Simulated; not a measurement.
# CH5BBrN: a few dozen steps of dynamics

Aim: follow CH5BBrN for 20 steps with a Langevin thermostat (700 K) and see how far bonds stretch and how energy moves between motion and potential.

Method: BLYP/def2-SVP; program: unnamed code, Gaussian basis.

## 1. The relaxed structure

The structure was relaxed beforehand with PBE0-D4 in a triple-zeta def2 set.

SMILES `CB(N)Br`, 9 atoms, charge 0, spin multiplicity 1.

Atoms are counted from 1 here; the program's logs count them from 0.

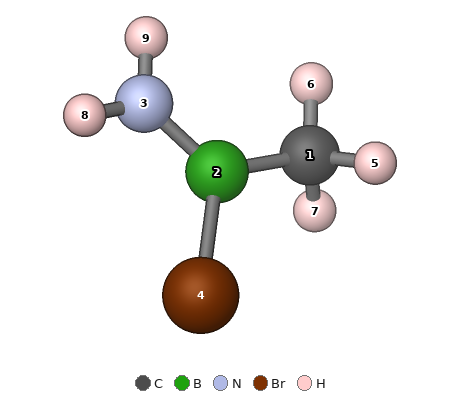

The geometry (carbon dark grey, boron green, nitrogen light blue, bromine brown, hydrogen pink); atoms are numbered from 1 in the order of the file.

## 2. Dynamics

Input file in.yaml:

```yaml
crystal:
  periodic: [false, false, false]
  atoms:
    - {symbol: C, position_ang: [0.221617, 0.949879, -0.700877]}
    - {symbol: B, position_ang: [-0.246679, -0.408224, -0.089370]}
    - {symbol: N, position_ang: [0.074016, -0.843978, 1.187016]}
    - {symbol: Br, position_ang: [-1.359250, -1.597148, -1.167315]}
    - {symbol: H, position_ang: [0.799097, 0.779410, -1.613912]}
    - {symbol: H, position_ang: [0.834531, 1.538243, -0.013129]}
    - {symbol: H, position_ang: [-0.640397, 1.555171, -0.995144]}
    - {symbol: H, position_ang: [-0.236483, -1.722726, 1.564110]}
    - {symbol: H, position_ang: [0.641948, -0.297026, 1.811620]}
basis:
  gaussian: {orbitals: def2-SVP}
hamiltonian: {xc: {name: BLYP}}
md: {timestep: 0.5 fs, n_steps: 20, ensemble: nvt_langevin, temperature: 700, initial_velocities: maxwell_boltzmann, friction: 0.01, seed: 222}
```

On the command line:

```
$ dft run in.yaml --threads 4 --pin off --events-out ev --progress --plain --max-ram 10444MiB
```

Output, shortened:

```text
Functional definition: BLYP
  name "BLYP"
  cite "Becke, Phys. Rev. A 38, 3098 (1988) doi:10.1103/PhysRevA.38.3098"
  cite "Lee, Yang & Parr, Phys. Rev. B 37, 785 (1988) doi:10.1103/PhysRevB.37.785"
[...]
1119 factors; their error is unknown
[...]
mean field -73321.84128222 eV, -2694.5279677926 hartree, gradient 2.7e-5 eV, S^2 0.000000; 0 other end points of the search recorded, 0 dependent functions left out
[...]
reference -73321.84159955 eV, -2694.5279794541 hartree; 29, 29 occupied and 70, 70 virtual orbitals, 1119 factors
md step     0: t =     0.00 fs  T =   622.2 K  F+E_penalty+E_count = -73321.84128222 eV  E_kin = 0.723856 eV  (27 SCF iters)
[...]
md step     5: t =     2.50 fs  T =   456.0 K  F+E_penalty+E_count = -73321.59757366 eV  E_kin = 0.530467 eV  (29 SCF iters)
[...]
md step    10: t =     5.00 fs  T =   401.6 K  F+E_penalty+E_count = -73321.53142083 eV  E_kin = 0.467253 eV  (30 SCF iters)
[...]
md step    15: t =     7.50 fs  T =   454.2 K  F+E_penalty+E_count = -73321.52660608 eV  E_kin = 0.528388 eV  (30 SCF iters)
[...]
md step    19: t =     9.50 fs  T =   433.9 K  F+E_penalty+E_count = -73321.48577415 eV  E_kin = 0.504824 eV  (30 SCF iters)
[...]
md step    20: t =    10.00 fs  T =   432.9 K  F+E_penalty+E_count = -73321.48489208 eV  E_kin = 0.503580 eV  (28 SCF iters)
Total energy: -73321.48520416 eV, -2694.5148821651 hartree
Atom 0 at     0.263328     0.995957    -0.683655 Å, force    -1.384042    -1.068501    -0.828685 eV/Å
Atom 1 at    -0.239162    -0.396273    -0.137414 Å, force     0.288576     0.887128    -0.075119 eV/Å
Atom 2 at     0.121151    -0.762816     1.140512 Å, force    -1.729261    -1.705784    -0.029323 eV/Å
Atom 3 at    -1.371836    -1.628525    -1.148399 Å, force    -0.256337     0.032387    -0.237102 eV/Å
Atom 4 at     0.929982     0.868484    -1.500617 Å, force     1.027323    -0.295322    -1.547693 eV/Å
Atom 5 at     0.721623     1.725207    -0.076150 Å, force     0.873808     0.895232     1.798095 eV/Å
Atom 6 at    -0.594153     1.514797    -1.105548 Å, force    -0.713781     0.339640    -0.478156 eV/Å
Atom 7 at    -0.360733    -1.541598     1.609117 Å, force     0.637487     0.074202     0.090552 eV/Å
Atom 8 at     0.896934    -0.339877     1.566880 Å, force     1.256227     0.841016     1.307431 eV/Å
Dipole moment:     0.286140     0.114213     0.435439 e Å
```

Wall time 14 s (4 threads of AMD EPYC 7B13, shared host).

## 3. Frames and traces

Step by step, with energies from the first frame:

```tsv
time (fs)	T (K)	potential (meV)	C1–H6 (Å)
0.0	622	0.0	1.093
0.5	638	15.4	1.114
1.0	587	64.9	1.134
1.5	544	131.4	1.152
2.0	513	197.1	1.167
2.5	456	243.7	1.180
3.0	433	267.1	1.190
3.5	401	277.9	1.194
4.0	437	285.9	1.193
4.5	415	296.9	1.187
5.0	402	309.9	1.175
5.5	372	324.3	1.161
6.0	402	330.1	1.144
6.5	425	324.8	1.125
7.0	434	318.3	1.106
7.5	454	314.7	1.086
8.0	464	318.8	1.069
8.5	470	330.5	1.056
9.0	440	344.2	1.048
9.5	434	355.5	1.048
10.0	433	356.4	1.054
```

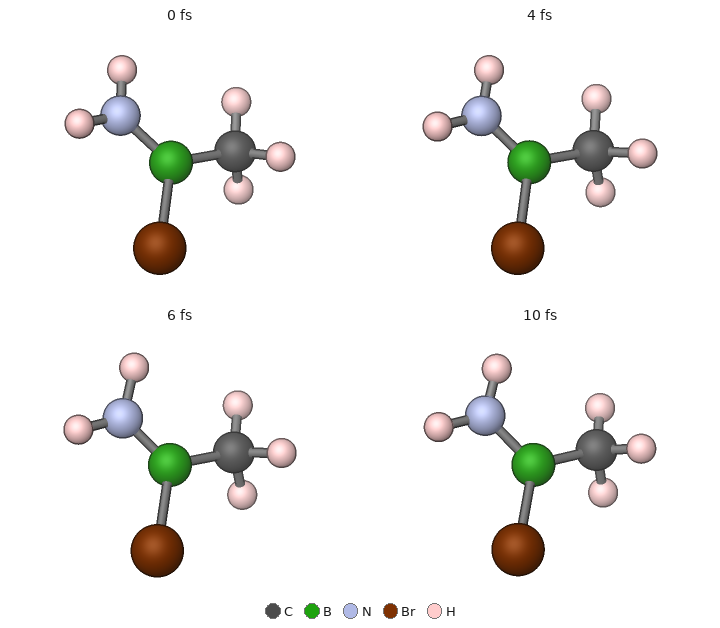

Four frames; sticks are those of the first frame.

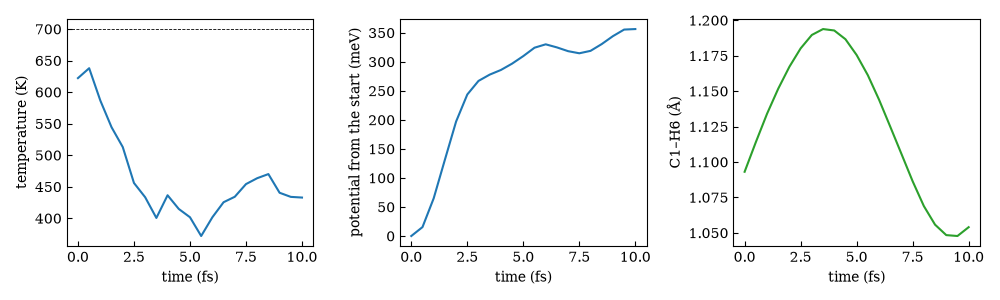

Temperature (the set value dashed), potential energy and the bond that swings most.

Positions (Å) and forces (eV/Å) at 10.0 fs:

```xyz
9

C     0.263    0.996   -0.684   -1.384   -1.069   -0.829
B    -0.239   -0.396   -0.137    0.289    0.887   -0.075
N     0.121   -0.763    1.141   -1.729   -1.706   -0.029
Br   -1.372   -1.629   -1.148   -0.256    0.032   -0.237
H     0.930    0.868   -1.501    1.027   -0.295   -1.548
H     0.722    1.725   -0.076    0.874    0.895    1.798
H    -0.594    1.515   -1.106   -0.714    0.340   -0.478
H    -0.361   -1.542    1.609    0.637    0.074    0.091
H     0.897   -0.340    1.567    1.256    0.841    1.307
```

## 4. Summary of results

```
                         quantity                          value
                           length             20 steps of 0.5 fs
temperature, first and last frame                     622, 433 K
         temperature, second half  mean 430 K, from 372 to 470 K
           swing of the potential                        356 meV
                   range of C1–H6               1.048 to 1.194 Å
```

The temperature starts at 622 K and ranges from 372 to 638 K; in so small a system it swings widely. The first value differs from the one set because the log counts other degrees of freedom than the draw of velocities did. C1–H6 swings most, by 0.15 Å; no bond breaks. A run of 10 fs gives no averages.
